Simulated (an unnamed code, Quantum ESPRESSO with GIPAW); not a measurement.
**Solid-state NMR of LaF3 by GIPAW**

The task is to compute the NMR parameters of LaF3 site by site.

Main program and level: Quantum ESPRESSO with GIPAW 8.0dev (patched build); DFT, PBE, plane-wave PAW (pslibrary 1.0.0 recipes), scalar-relativistic, GIPAW; a patched development version of the program.

### Step 1. The starting structure

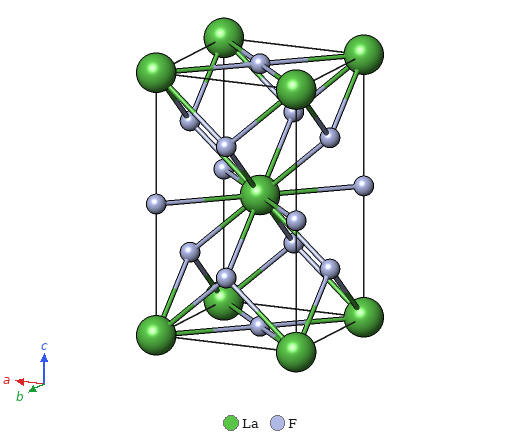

The cell as given, from a free direction (lanthanum green, fluorine light blue). This picture shows the conventional cell, with its axes. Some periodic images of atoms are drawn too.

As a file:

```cif
data_structure
_symmetry_space_group_name_H-M 'P 1'
_symmetry_Int_Tables_number 1
_cell_length_a 4.2324
_cell_length_b 4.2324
_cell_length_c 4.2324
_cell_angle_alpha 127.121
_cell_angle_beta 127.121
_cell_angle_gamma 78.053
_cell_volume 46.71
loop_
_atom_site_label
_atom_site_type_symbol
_atom_site_fract_x
_atom_site_fract_y
_atom_site_fract_z
_atom_site_occupancy
La1 La 0.00000 0.00000 0.00000 1
F2 F 0.50000 0.50000 0.00000 1
F3 F 0.75000 0.25000 0.50000 1
F4 F 0.25000 0.75000 0.50000 1
```

The cell is an entry of the Crystallography Open Database; it need not be the form that is stable at ambient conditions. A first single point, before any relaxation, gave a pressure of 11.2 GPa: the cell is smaller than this functional's rest cell, or its bonds as refined are short, so it may be a high-pressure form.

A relaxation of the atoms beforehand (unnamed code) moved none by more than 0.003 Å.

### Step 2. Ground state

The shielding is a linear response of the occupied states, which this run provides. It is converged far beyond what an energy needs, since the response uses the wavefunctions themselves. No empty states are asked for: the response is solved without them. The mesh has a spacing of 0.40 Å⁻¹ at most. The PAW files were made with ld1.x from the pslibrary 1.0.0 recipes, with GIPAW reconstruction switched on.

scf.in reads:

```
&control
  calculation = 'scf'
  prefix = 'x'
  outdir = './tmp/'
  pseudo_dir = './'
/
&system
  ibrav = 0
  nat = 4
  ntyp = 2
  ecutwfc = 85
  ecutrho = 540
  nbnd = 16
/
&electrons
  conv_thr = 1.0d-10
  mixing_beta = 0.7
  electron_maxstep = 100
/
ATOMIC_SPECIES
  La 138.905 La.pbe-spfn-kjpaw_psl.1.0.0-gipaw.UPF
  F 18.998 F.pbe-n-kjpaw_psl.1.0.0-gipaw.UPF
CELL_PARAMETERS angstrom
  -1.88450000 1.88450000 3.28800000
  1.88450000 -1.88450000 3.28800000
  1.88450000 1.88450000 -3.28800000
ATOMIC_POSITIONS crystal
  La 0.00000000 0.00000000 0.00000000
  F 0.50000000 0.50000000 0.00000000
  F 0.75000000 0.25000000 0.50000000
  F 0.25000000 0.75000000 0.50000000
K_POINTS automatic
  6 6 6 0 0 0
```

Launch:

```bash
> mpirun -np 2 pw.x -nk 2 -in scf.in > scf.out
```

What it wrote:

```text
using ibrav=0 with symmetry is DISCOURAGED, use correct ibrav instead

     bravais-lattice index     =            0
     lattice parameter (alat)  =       7.9982  a.u.
     unit-cell volume          =     315.1960 (a.u.)^3
     number of atoms/cell      =            4
     number of atomic types    =            2
     number of electrons       =        32.00
     number of Kohn-Sham states=           16
     kinetic-energy cutoff     =      85.0000  Ry
     charge density cutoff     =     540.0000  Ry
     scf convergence threshold =      1.0E-10
     mixing beta               =       0.7000
     number of iterations used =            8  plain     mixing
     Exchange-correlation= SLA-PW-PBX-PBC
                           (   1   4   3   4   0   0   0)
[...]
La               11.00   138.90500     La( 1.00)
     F                 7.00    18.99800     F ( 1.00)

     16 Sym. Ops., with inversion, found
[...]
number of k points=    30
[...]
Dense  grid:    66857 G-vectors     FFT dimensions: (  60,  60,  60)

     Smooth grid:    33413 G-vectors     FFT dimensions: (  48,  48,  48)

     Check: negative core charge=   -0.000002

     Initial potential from superposition of free atoms

     starting charge      31.9702, renormalised to      32.0000
     Starting wfcs are   32 randomized atomic wfcs

     Self-consistent Calculation

     iteration #  1     ecut=    85.00 Ry     beta= 0.70
     Davidson diagonalization with overlap
     ethr =  1.00E-02,  avg # of iterations =  1.0

     total energy              =    -636.78344702 Ry
     estimated scf accuracy    <       0.47456633 Ry

     iteration #  2     ecut=    85.00 Ry     beta= 0.70
     Davidson diagonalization with overlap
     ethr =  1.48E-03,  avg # of iterations =  3.4

     total energy              =    -636.91788785 Ry
     estimated scf accuracy    <       0.48563141 Ry

     iteration #  3     ecut=    85.00 Ry     beta= 0.70
     Davidson diagonalization with overlap
     ethr =  1.48E-03,  avg # of iterations =  2.3

     total energy              =    -637.00547385 Ry
     estimated scf accuracy    <       0.00447132 Ry

[...]
total energy              =    -637.01079138 Ry
[...]
iteration # 14     ecut=    85.00 Ry     beta= 0.70
     Davidson diagonalization with overlap
     ethr =  3.53E-12,  avg # of iterations =  5.2

     total energy              =    -637.01079138 Ry
     estimated scf accuracy    <          2.2E-09 Ry

     iteration # 15     ecut=    85.00 Ry     beta= 0.70
     Davidson diagonalization with overlap
     ethr =  3.53E-12,  avg # of iterations =  3.1

     End of self-consistent calculation
     [one-electron energies left out]

!    total energy              =    -637.01079138 Ry
     total all-electron energy =    -17586.951824 Ry
     estimated scf accuracy    <          4.4E-11 Ry

     The total energy is the sum of the following terms:
     one-electron contribution =     -35.28595637 Ry
     hartree contribution      =      44.03854090 Ry
     xc contribution           =    -102.02323771 Ry
     ewald contribution        =    -176.53448992 Ry
     one-center paw contrib.   =    -367.20564827 Ry

     convergence has been achieved in  15 iterations
[...]
JOB DONE.
```

Hardware: 2 MPI ranks of AMD EPYC 9R45, shared host.

It converged in 15 cycles to an estimated accuracy of 4e-11 Ry, on 30 irreducible k-points.

### Step 3. GIPAW: job nmr

The job finds the current that a weak uniform field induces (applied as a long wave, q_gipaw) and the field that this current makes at each nucleus. On atoms with p or d valence electrons much of the paramagnetic part arises close to the nucleus, where the PAW partial waves rebuild the true states. pawproj makes the reconstruction use the PAW data sets' own projectors.

nmr.in reads:

```
&inputgipaw
  job = 'nmr'
  prefix = 'x'
  tmp_dir = './tmp/'
  restart_mode = 'from_scratch'
  verbosity = 'low'
  q_gipaw = 0.01
  spline_ps = .true.
  conv_threshold = 1.0d-14
  use_nmr_macroscopic_shape = .true.
  pawproj(1) = .true.
  pawproj(2) = .true.
/
```

Launch:

```bash
> mpirun -np 2 gipaw.x -nk 2 -in nmr.in > nmr.out
```

What it wrote:

```text
[banner, memory and clock lines left out]
[a note of our patched build left out]

     Parallelizing q-star over 1 images

     IMPORTANT: XC functional enforced from input :
     Exchange-correlation= PBE
                           (   1   4   3   4   0   0   0)
     Any further DFT definition will be discarded
     Please, verify this is what you really want

     Check: negative core charge=   -0.000002
[...]
projs nearly linearly dependent: l=0  n1,n2= 1, 2  s=  0.99388550
[...]
alpha_pv=     58.8851 eV

     spline_ps is .false., expect some extrapolation errors

     q-space interpolation up to   102.00 Rydberg

     GIPAW job: nmr
     NMR macroscopic correction: yes
             0.6667          0.0000          0.0000
             0.0000          0.6667          0.0000
             0.0000          0.0000          0.6667
[...]
Computing the magnetic susceptibility     isolve=0    ethr=  0.1000E-13
     Starting from scratch
     k-point #    1 of    15      pool #  1
[...]
End of magnetic susceptibility calculation

     f-sum rule (1st term):
           -30.2932         -0.0000         -0.0000
            -0.0000        -30.2932         -0.0000
            -0.0000         -0.0000        -30.2887

     f-sum rule (2nd term):
            -1.0686          0.0000          0.0000
             0.0000         -1.0686          0.0000
             0.0000          0.0000         -1.0732

     f-sum rule (should be   -31.3618):
           -31.3618         -0.0000         -0.0000
            -0.0000        -31.3618         -0.0000
            -0.0000         -0.0000        -31.3619

[... susceptibilities left out ...]
     Contributions to the NMR chemical shifts: -------------------------------

     Macroscopic shape contribution in ppm:                    7.42
             7.3804         -0.0000         -0.0000
            -0.0000          7.3804         -0.0000
            -0.0000         -0.0000          7.4979

     Core contribution in ppm:

     Atom  1  La  pos: (  0.000000  0.000000  0.000000)  core sigma:        6275.62
     Atom  2  F   pos: (  0.000000  0.000000  0.776855)  core sigma:         306.42
     Atom  3  F   pos: (  0.000000  0.445250  0.388428)  core sigma:         306.42
     Atom  4  F   pos: (  0.445250  0.000000  0.388428)  core sigma:         306.42

     Bare contribution in ppm:

     Atom  1  La  pos: (  0.000000  0.000000  0.000000)  bare sigma:          43.96
[...]
Atom  2  F   pos: (  0.000000  0.000000  0.776855)  bare sigma:          48.30
[...]
Atom  3  F   pos: (  0.000000  0.445250  0.388428)  bare sigma:          41.62
[...]
Atom  4  F   pos: (  0.445250  0.000000  0.388428)  bare sigma:          41.62
[...]
Diamagnetic contribution in ppm:

     Atom  1  La  pos: (  0.000000  0.000000  0.000000)  dia sigma:         -32.31
[...]
Atom  2  F   pos: (  0.000000  0.000000  0.776855)  dia sigma:          43.02
[...]
Atom  3  F   pos: (  0.000000  0.445250  0.388428)  dia sigma:          43.16
[...]
Atom  4  F   pos: (  0.445250  0.000000  0.388428)  dia sigma:          43.16
[...]
Paramagnetic contribution in ppm:

     Atom  1  La  pos: (  0.000000  0.000000  0.000000)  para sigma:       -4048.83
[...]
Atom  2  F   pos: (  0.000000  0.000000  0.776855)  para sigma:           4.90
[...]
Atom  3  F   pos: (  0.000000  0.445250  0.388428)  para sigma:         -25.55
[...]
Atom  4  F   pos: (  0.445250  0.000000  0.388428)  para sigma:         -25.55
[...]
Paramagnetic US occ-occ contribution in ppm:

     Atom  1  La  pos: (  0.000000  0.000000  0.000000)  para_oo sigma:         -14.23
[...]
Atom  2  F   pos: (  0.000000  0.000000  0.776855)  para_oo sigma:          -0.36
[...]
Atom  3  F   pos: (  0.000000  0.445250  0.388428)  para_oo sigma:          -0.24
[...]
Atom  4  F   pos: (  0.445250  0.000000  0.388428)  para_oo sigma:          -0.24
[...]
Paramagnetic US L_R Q_R contribution in ppm:

     Atom  1  La  pos: (  0.000000  0.000000  0.000000)  para_lq sigma:        2381.87
[...]
Atom  2  F   pos: (  0.000000  0.000000  0.776855)  para_lq sigma:        -321.53
[...]
Atom  3  F   pos: (  0.000000  0.445250  0.388428)  para_lq sigma:        -318.22
[...]
Atom  4  F   pos: (  0.445250  0.000000  0.388428)  para_lq sigma:        -318.22
[...]
Total NMR chemical shifts in ppm: ---------------------------------------
     (adopting the Simpson convention for anisotropy and asymmetry)-----------

     Atom  1  La  pos: (  0.000000  0.000000  0.000000)  Total sigma:        4613.50
          4602.1000         -0.0000          0.0000
            -0.0000       4602.1000         -0.0000
            -0.0000          0.0000       4636.2856

     La      1    anisotropy:     34.19    eta:    0.0000
[...]
Atom  2  F   pos: (  0.000000  0.000000  0.776855)  Total sigma:          88.17
           129.0957         -0.0000         -0.0000
             0.0000        129.0957          0.0000
             0.0000          0.0000          6.3260

     F       2    anisotropy:   -122.77    eta:    0.0000
[...]
Atom  3  F   pos: (  0.000000  0.445250  0.388428)  Total sigma:          54.60
            16.1819          0.0000          0.0000
            -0.0000         16.1819         -0.0000
            -0.0000         -0.0000        131.4471

     F       3    anisotropy:    115.27    eta:    0.0000
[...]
Atom  4  F   pos: (  0.445250  0.000000  0.388428)  Total sigma:          54.60
[... its tensor is left out ...]
```

The f-sum rule is met to 1.0e-4 of 31.4 (3.2e-4 %). Converged shieldings require that this miss be small, but a small miss does not prove them.

From the symmetric part of each tensor, with principal values σ11 ≤ σ22 ≤ σ33: σ_iso is their mean, the span is σ33 − σ11 and the skew 3(σ_iso − σ22)/span. (gipaw.x prints an anisotropy in another convention.)

| site | atom no. | atoms in cell | σ_iso (ppm) | span (ppm) | skew |
| --- | --- | --- | --- | --- | --- |
| La | 1 | 1 | 4606 | 34 | 1.00 |
| F(1) | 2 | 1 | 80.8 | 122.9 | -1.00 |
| F(2) | 3 | 2 | 47.2 | 115.1 | 1.00 |

The printed totals hold a macroscopic shape term of 7.4 ppm, which is taken off the shieldings here and below (some reference lines add a sphere's term back, as they say). It is the term of a spherical sample, from the valence susceptibility, a rough estimate, since the susceptibility converges slowly and lacks part of the PAW terms. Differences within the crystal don't depend on it, but shieldings of different compounds can't be compared to better than a few ppm without it.

An axis of order three or more runs through La, F(1) and F(2), so two principal values coincide and the skew is ±1. In this run the largest span is that of F(1) (site symmetry 4/mmm), with principal values -1.2, 121.7 and 121.7 ppm.

### Step 4. Quadrupolar couplings

139La has a quadrupole moment, which couples to the field gradient and broadens the lines. The gradient is a property of the ground-state density and needs no response; it is taken from a second code that counts the whole PAW charge. C_Q = eQV_zz/h, with Q = 0.206 barn for 139La.

This step: DFT, PBE, plane-wave PAW, default files (PAW set soft_2), scalar-relativistic, field gradients (unnamed code), on the same atoms.

input.yaml reads:

```yaml
crystal:
  lattice:
    - [-1.8845, 1.8845, 3.288]
    - [1.8845, -1.8845, 3.288]
    - [1.8845, 1.8845, -3.288]
  atoms:
    - { symbol: La, position: [0.0, 0.0, 0.0] }
    - { symbol: F, position: [0.5, 0.5, 0.0] }
    - { symbol: F, position: [0.75, 0.25, 0.5] }
    - { symbol: F, position: [0.25, 0.75, 0.5] }
kpoints:
  mp_grid: { grid: [6, 6, 6] }
scf:
  occupations: { method: fixed }
hamiltonian:
  xc: pbe
output:
  forces: false
  stress: false
  efg: { quadrupole_moments_barn: { La: 0.206 } }
```

Launch:

```bash
> dft run input.yaml --threads 2 --pin off --max-ram 4096MiB --backend cpu --events-out ev --progress --plain --runs-dir out
```

What it wrote:

```text
[... set-up, SCF cycles and energies left out ...]
--- PAW observables at the nuclei: V_zz in 10²¹ V/m², potentials from the cell's mean, atoms counted from 1 ---
  atom   1  La V_zz =    -3.150186   η = 0.0000   by run symmetry: allowed   C_q = -15.6913 MHz
  atom   2  F  V_zz =    -6.701233   η = 0.0000   by run symmetry: allowed
  atom   3  F  V_zz =    +2.491304   η = 0.0000   by run symmetry: allowed
  atom   4  F  V_zz =    +2.491304   η = 0.0000   by run symmetry: allowed
[the lines on potentials at the nuclei are left out]
```

It took 0.76 s on 2 threads; peak memory 0.43 GiB.

gipaw.x (job efg) gives them too; on PAW files it lacks the augmentation charge of neighbouring atoms. V_zz in 10²¹ V/m²:

| site | unnamed code | gipaw.x | η_Q, first | η_Q, second |
| --- | --- | --- | --- | --- |
| La | -3.150 | -3.044 | 0.00 | 0.00 |
| F(1) | -6.701 | -6.250 | 0.00 | 0.00 |
| F(2) | 2.491 | 2.235 | 0.00 | 0.00 |

Among gradients over 0.05 the ratio is farthest from one on F(2), by 10 %; the first column is used below.

Among nuclei of half-integer spin the second-order effect is largest for 139La on La (spin 7/2, C_Q -15.69 MHz): at 9.4 T it moves the centre of gravity of the MAS line by -193 ppm from δ_iso, and by a quarter of that at twice the field, by δ_Q = −(3/40)(C_Q/ν0)²(1 + η²/3)[I(I+1) − 3/4]/[I²(2I−1)²] × 10⁶ ppm with ν0 = 57.0 MHz.

### Step 5. From shieldings to shifts

Covalently bonded atoms count as neighbours within 1.18 times the sum of their radii. Otherwise a cation's neighbours lie within 1.2 times its shortest bond (1.3 for large cations, each anion's radius taken off where they differ), and an anion's are the cations that count it.

| site | atom no. | atoms in cell | surroundings | bonds (Å) | σ_iso (ppm) | C_Q (MHz) | η_Q |
| --- | --- | --- | --- | --- | --- | --- | --- |
| La | 1 | 1 | LaF12 | 2.50 to 2.67 | 4606 | -15.69 | 0.00 |
| F(1) | 2 | 1 | bound to La4 | 2.665 | 80.8 | - | - |
| F(2) | 3 | 2 | bound to La4 | 2.501 | 47.2 | - | - |

The 2 F sites spread over 33.6 ppm in shielding, from F(2) (least shielded) to F(1).

(Part 1 of 2 ends here.)

[Banner, clock, file and message-heading lines were taken out of the pw.x and gipaw.x logs.]

[Logs are printed without paths, hosts, clocks, repeated set-up lines and the standing remarks that a program may print on its own settings, such as how far it seeks lower states.]

[Hosts, paths, dates, database ids (printed as entryN), source tags and the programs' standing remarks are cut or masked in the printed files.]

[Where no reference line passes its bar on scatter, no shift is given, so a measured shift of this compound may stand uncompared.]
